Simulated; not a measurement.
# C₃H₅F₃O: one molecule under many settings, part 2 of 2

Gaussian basis; the settings change from run to run. Earlier steps stand in the parts before.

## Step 7: r2SCANh/def2-mTZVP

Set apart from the defaults: a grid of angular degree 23, D3(BJ) dispersion.

Input file in.yaml:

```yaml
crystal:
  periodic: [false, false, false]
  atoms:
    - {symbol: C, position_ang: [-1.244177, -0.758268, 1.220927]}
    - {symbol: O, position_ang: [-0.089656, -0.034217, 0.837296]}
    - {symbol: C, position_ang: [0.074334, 0.079509, -0.508488]}
    - {symbol: F, position_ang: [-0.892590, 0.879633, -1.067459]}
    - {symbol: C, position_ang: [1.440787, 0.701475, -0.759185]}
    - {symbol: F, position_ang: [1.693649, 0.685733, -2.087586]}
    - {symbol: F, position_ang: [1.463897, 1.979253, -0.341520]}
    - {symbol: H, position_ang: [-1.248849, -1.753040, 0.759558]}
    - {symbol: H, position_ang: [-1.203165, -0.862636, 2.303359]}
    - {symbol: H, position_ang: [-2.154470, -0.223782, 0.939948]}
    - {symbol: H, position_ang: [0.010542, -0.891905, -1.022401]}
    - {symbol: H, position_ang: [2.226696, 0.143045, -0.240549]}
basis:
  gaussian: {orbitals: def2-mTZVP, final_grid: {core_spheres: 8, valence_spheres: 7, degree: 23}}
hamiltonian: {xc: {name: r2SCANh}, dispersion: d3bj}
```

On the command line:

```bash
dft run in.yaml --threads 4 --pin off --events-out ev --progress --plain --max-ram 11315MiB
```

Log:

```text
Warning: the engine holds no damping parameters fitted to this dispersion correction and functional, so the run takes those fitted to r2scanh beside the three-body term, which d3bj leaves out (hamiltonian.dispersion, under Limitations)
Functional definition: r2SCANh
  name "r2SCANh"
  cite "Bursch, Neugebauer, Ehlert & Grimme, J. Chem. Phys. 156, 134105 (2022) doi:10.1063/5.0086040"
  cite "Furness, Kaplan, Ning, Perdew & Sun, J. Phys. Chem. Lett. 11, 8208 (2020) doi:10.1021/acs.jpclett.0c02405"
  cite "Furness, Kaplan, Ning, Perdew & Sun, J. Phys. Chem. Lett. 11, 9248 (2020) doi:10.1021/acs.jpclett.0c03077"
  parent r2scan
  parameter a = 0.1
  parameter k0 = 0.174
  parameter k1 = 0.065
  parameter a1 = 4.9479
  exchange = (1 - a)*r2scan_x(k0 = k0, k1 = k1, a1 = a1) + a*exact_x
  correlation = r2scan_c
1353 factors; their error is unknown
mean field evaluation 1: about -13383.1679 eV, gradient 5.3e1 eV
mean field evaluation 2: about -13381.1444 eV, gradient 6.3e1 eV
mean field evaluation 4: about -13387.9845 eV, gradient 2.7e0 eV
mean field evaluation 8: about -13387.9516 eV, gradient 4.6e-1 eV
mean field evaluation 16: about -13387.9520 eV, gradient 7.3e-5 eV
mean field -13387.95198214 eV, -491.9981606639 hartree, gradient 1.6e-5 eV, S^2 0.000000; 0 other end points of the search recorded, 0 dependent functions left out
reference -13387.95199005 eV, -491.9981609547 hartree; 29, 29 occupied and 124, 124 virtual orbitals, 1353 factors
Total energy: -13388.00893429 eV, -492.0002536167 hartree
```

Wall time 2.8 s (4 threads of AMD EPYC 7R43, shared host).

## Step 8: B3LYP5/x2c-TZVPPall

This run has charge -1, multiplicity 2.

Edit in.yaml of step 7 so:

```diff
@@ -16,3 +16,6 @@
 basis:
-  gaussian: {orbitals: def2-mTZVP, final_grid: {core_spheres: 8, valence_spheres: 7, degree: 23}}
-hamiltonian: {xc: {name: r2SCANh}, dispersion: d3bj}
+  gaussian: {orbitals: x2c-TZVPPall}
+total_charge: -1
+magnetization: {spin_polarized: true, initial_magnetization: 1}
+hamiltonian: {xc: {name: B3LYP5}}
+output: {forces: true}
```

Same command.

Log:

```text
Functional definition: B3LYP5
  name "B3LYP5"
  cite "Stephens, Devlin, Chabalowski & Frisch, J. Phys. Chem. 98, 11623 (1994) doi:10.1021/j100096a001"
  cite "Becke, Phys. Rev. A 38, 3098 (1988) doi:10.1103/PhysRevA.38.3098"
  cite "Lee, Yang & Parr, Phys. Rev. B 37, 785 (1988) doi:10.1103/PhysRevB.37.785"
  cite "Vosko, Wilk & Nusair, Can. J. Phys. 58, 1200 (1980) doi:10.1139/p80-159"
  parameter a0 = 0.2
  parameter ax = 0.72
  parameter ac = 0.81
  exchange = (1 - a0 - ax)*slater_x + ax*b88_x + a0*exact_x
  correlation = (1 - ac)*vwn5_c + ac*lyp_c
1454 factors; their error is unknown
mean field evaluation 1: about -13392.2749 eV, gradient 3.1e1 eV
mean field evaluation 2: about -13386.6266 eV, gradient 4.4e1 eV
mean field evaluation 4: about -13397.0267 eV, gradient 3.5e0 eV
mean field evaluation 8: about -13397.0821 eV, gradient 2.2e-1 eV
mean field evaluation 16: about -13397.0905 eV, gradient 1.6e-3 eV
mean field evaluation 32: about -13396.9985 eV, gradient 1.2e0 eV
mean field -13397.09049978 eV, -492.3339949929 hartree, gradient 4.5e-5 eV, S^2 0.750675; 4 other end points of the search recorded, 0 dependent functions left out
the calculation of the forces begins
reference -13397.09075011 eV, -492.3340041922 hartree; 30, 29 occupied and 257, 258 virtual orbitals, 1454 factors
Total energy: -13397.09075011 eV, -492.3340041922 hartree
Relativity: scalar
Atom 0 at    -1.244177    -0.758268     1.220927 Å, force    -0.020912    -0.179169     0.120518 eV/Å
Atom 1 at    -0.089656    -0.034217     0.837296 Å, force     0.330030     0.129410     0.198682 eV/Å
Atom 2 at     0.074334     0.079509    -0.508488 Å, force     1.310848     0.110444     0.136109 eV/Å
Atom 3 at    -0.892590     0.879633    -1.067459 Å, force    -0.803094     0.512938    -0.617860 eV/Å
Atom 4 at     1.440787     0.701475    -0.759185 Å, force    -1.416753    -0.937879     0.379039 eV/Å
Atom 5 at     1.693649     0.685733    -2.087586 Å, force     0.340764     0.102819    -0.917849 eV/Å
Atom 6 at     1.463897     1.979253    -0.341520 Å, force     0.460218     1.153323     0.350430 eV/Å
Atom 7 at    -1.248849    -1.753040     0.759558 Å, force    -0.031780    -0.343934    -0.171573 eV/Å
Atom 8 at    -1.203165    -0.862636     2.303359 Å, force     0.041443    -0.032312     0.535443 eV/Å
Atom 9 at    -2.154470    -0.223782     0.939948 Å, force    -0.501776     0.160864    -0.129592 eV/Å
Atom 10 at     0.010542    -0.891905    -1.022401 Å, force    -0.059332    -0.406132    -0.097993 eV/Å
Atom 11 at     2.226696     0.143045    -0.240549 Å, force     0.350344    -0.270371     0.214646 eV/Å
Dipole moment:     0.512404     0.580866    -0.391881 e Å
```

Wall time 25 s (4 threads of AMD EPYC 7R43, shared host); peak memory 1.1 GiB.

Largest force 1.741 eV/Å, ⟨S²⟩ 0.751.

## Step 9: RPBE/cc-pVTZ-DK

Set apart from the defaults: D3(BJ) with three-body dispersion, high accuracy.

Edit in.yaml of step 8 so:

```diff
@@ -16,6 +16,4 @@
 basis:
-  gaussian: {orbitals: x2c-TZVPPall}
-total_charge: -1
-magnetization: {spin_polarized: true, initial_magnetization: 1}
-hamiltonian: {xc: {name: B3LYP5}}
-output: {forces: true}
+  gaussian: {orbitals: cc-pVTZ-DK}
+hamiltonian: {xc: {name: RPBE}, dispersion: d3bjatm}
+accuracy: high
```

Same command.

Log:

```text
Functional definition: RPBE
  name "RPBE"
  cite "Hammer, Hansen & Nørskov, Phys. Rev. B 59, 7413 (1999) doi:10.1103/PhysRevB.59.7413"
  cite "Perdew, Burke & Ernzerhof, Phys. Rev. Lett. 77, 3865 (1996) doi:10.1103/PhysRevLett.77.3865"
  parameter kappa = 0.804
  parameter beta = 0.06672455060314922
  exchange = rpbe_x(kappa = kappa, mu = beta*pi^2/3)
  correlation = pbe_c(beta = beta)
5127 factors; integrals over basis functions are off by at most 9.2e-9 eV
mean field evaluation 1: about -13397.0922 eV, gradient 5.8e1 eV
mean field evaluation 2: about -13390.0553 eV, gradient 8.2e1 eV
mean field evaluation 4: about -13403.4635 eV, gradient 5.6e0 eV
mean field evaluation 8: about -13403.5058 eV, gradient 2.8e-1 eV
mean field evaluation 16: about -13403.5059 eV, gradient 2.6e-4 eV
mean field -13403.50588089 eV, -492.5697559001 hartree, gradient 6.2e-8 eV, S^2 0.000000; 0 other end points of the search recorded, 0 dependent functions left out
reference -13403.50588441 eV, -492.5697560296 hartree; 29, 29 occupied and 251, 251 virtual orbitals, 5127 factors
Total energy: -13404.45408359 eV, -492.6046017065 hartree
Relativity: scalar
```

Run time: 26 s. Hardware: 4 threads of AMD EPYC 7R43, shared host; peak memory 2.2 GiB.

## Step 10: r2SCANh/def2-SVPD

Set apart from the defaults: the search for lower states set to full.

Edit in.yaml of step 9 so:

```diff
@@ -16,4 +16,5 @@
 basis:
-  gaussian: {orbitals: cc-pVTZ-DK}
-hamiltonian: {xc: {name: RPBE}, dispersion: d3bjatm}
-accuracy: high
+  gaussian: {orbitals: def2-SVPD}
+hamiltonian: {xc: {name: r2SCANh}}
+scf: {lower_state_search: full}
+output: {forces: true}
```

Same command.

Log:

```text
Functional definition: r2SCANh
  name "r2SCANh"
  cite "Bursch, Neugebauer, Ehlert & Grimme, J. Chem. Phys. 156, 134105 (2022) doi:10.1063/5.0086040"
  cite "Furness, Kaplan, Ning, Perdew & Sun, J. Phys. Chem. Lett. 11, 8208 (2020) doi:10.1021/acs.jpclett.0c02405"
  cite "Furness, Kaplan, Ning, Perdew & Sun, J. Phys. Chem. Lett. 11, 9248 (2020) doi:10.1021/acs.jpclett.0c03077"
  parent r2scan
  parameter a = 0.1
  parameter k0 = 0.174
  parameter k1 = 0.065
  parameter a1 = 4.9479
  exchange = (1 - a)*r2scan_x(k0 = k0, k1 = k1, a1 = a1) + a*exact_x
  correlation = r2scan_c
1567 factors; their error is unknown
mean field evaluation 1: about -13369.1366 eV, gradient 4.9e1 eV
mean field evaluation 2: about -13366.3858 eV, gradient 6.3e1 eV
mean field evaluation 4: about -13373.4291 eV, gradient 2.4e0 eV
mean field evaluation 8: about -13373.4475 eV, gradient 5.2e-2 eV
mean field evaluation 16: about -13373.3984 eV, gradient 2.2e-4 eV
mean field -13373.39841065 eV, -491.4633267765 hartree, gradient 4.2e-5 eV, S^2 0.000000; 0 other end points of the search recorded, 0 dependent functions left out
the calculation of the forces begins
reference -13373.39842467 eV, -491.4633272915 hartree; 29, 29 occupied and 163, 163 virtual orbitals, 1567 factors
Total energy: -13373.39842467 eV, -491.4633272915 hartree
Atom 0 at    -1.244177    -0.758268     1.220927 Å, force     0.047277     0.016237     0.045176 eV/Å
Atom 1 at    -0.089656    -0.034217     0.837296 Å, force     0.021492     0.030629    -0.029302 eV/Å
Atom 2 at     0.074334     0.079509    -0.508488 Å, force     0.158981     0.033463     0.127730 eV/Å
Atom 3 at    -0.892590     0.879633    -1.067459 Å, force    -0.106438     0.112612    -0.065752 eV/Å
Atom 4 at     1.440787     0.701475    -0.759185 Å, force    -0.058579    -0.020465     0.004195 eV/Å
Atom 5 at     1.693649     0.685733    -2.087586 Å, force    -0.005612     0.006686    -0.156829 eV/Å
Atom 6 at     1.463897     1.979253    -0.341520 Å, force    -0.043079     0.117874     0.047119 eV/Å
Atom 7 at    -1.248849    -1.753040     0.759558 Å, force     0.019878    -0.144075    -0.082041 eV/Å
Atom 8 at    -1.203165    -0.862636     2.303359 Å, force    -0.002583    -0.016900     0.174756 eV/Å
Atom 9 at    -2.154470    -0.223782     0.939948 Å, force    -0.141674     0.113649    -0.059016 eV/Å
Atom 10 at     0.010542    -0.891905    -1.022401 Å, force    -0.018229    -0.159357    -0.096189 eV/Å
Atom 11 at     2.226696     0.143045    -0.240549 Å, force     0.128567    -0.090352     0.090154 eV/Å
Dipole moment:    -0.111116    -0.656752     0.310950 e Å
```

Wall time 8 s (4 threads of AMD EPYC 7R43, shared host).

Largest force 0.207 eV/Å, dipole 3.53 D.

## Step 11: All runs side by side

| level | charge | multiplicity | geometry | functions | energy (eV) | time |
| --- | --- | --- | --- | --- | --- | --- |
| wPBEh/def2-SVP | 0 | 1 | relaxed | 123 | -13367.080 | 10 s |
| PBEsol/pcseg-2 | 0 | 1 | relaxed | 280 | -13337.521 | 26 s |
| revPBE/def2-mTZVPP | 0 | 1 | scaled | 178 | -13388.478 | 15 s |
| PBE/ANO-RCC-VTZP | 0 | 1 | shaken | 280 | -13388.846 | 8.5 s |
| RPBE/def2-TZVPP | 0 | 1 | relaxed | 287 | -13394.372 | 5.5 s |
| r2SCANh/def2-mTZVP | 0 | 1 | relaxed | 153 | -13388.009 | 2.8 s |
| B3LYP5/x2c-TZVPPall | -1 | 2 | relaxed | 287 | -13397.091 | 25 s |
| RPBE/cc-pVTZ-DK | 0 | 1 | relaxed | 280 | -13404.454 | 26 s |
| r2SCANh/def2-SVPD | 0 | 1 | relaxed | 192 | -13373.398 | 8 s |

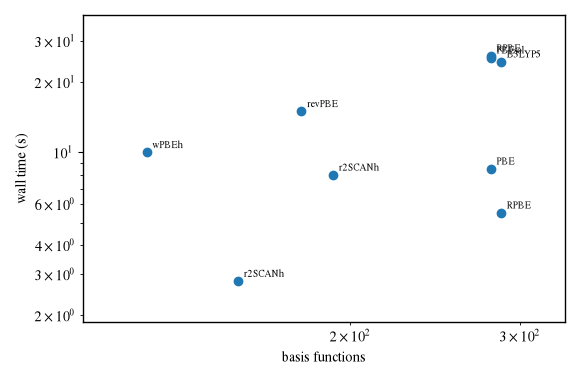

Wall time against the number of basis functions (shared host).

## Step 12: What came out

This closing draws on all 2 parts.

```
                                         quantity                      value
                                             runs                          9
                                         quickest  r2SCANh/def2-mTZVP, 2.8 s
                                          slowest      RPBE/cc-pVTZ-DK, 26 s
spread of total energies, same state and geometry                    66.9 eV
                  dipole, same state and geometry             3.11 to 3.53 D
```

**Reading.** Run time spans a factor of 9, from r2SCANh/def2-mTZVP to RPBE/cc-pVTZ-DK. The jobs differ in tasks and options as well as level. The totals spread over 67 eV; they can't be compared across methods or bases. At the PBE0-D4/def2-TZVP geometry and in the same state, the sound runs without point charges leave forces up to 1.20 eV/Å (RPBE/def2-TZVPP), against 3.7 eV/Å where the atoms were moved. At that geometry and state the dipole changes by 14 % between the lowest and highest value.
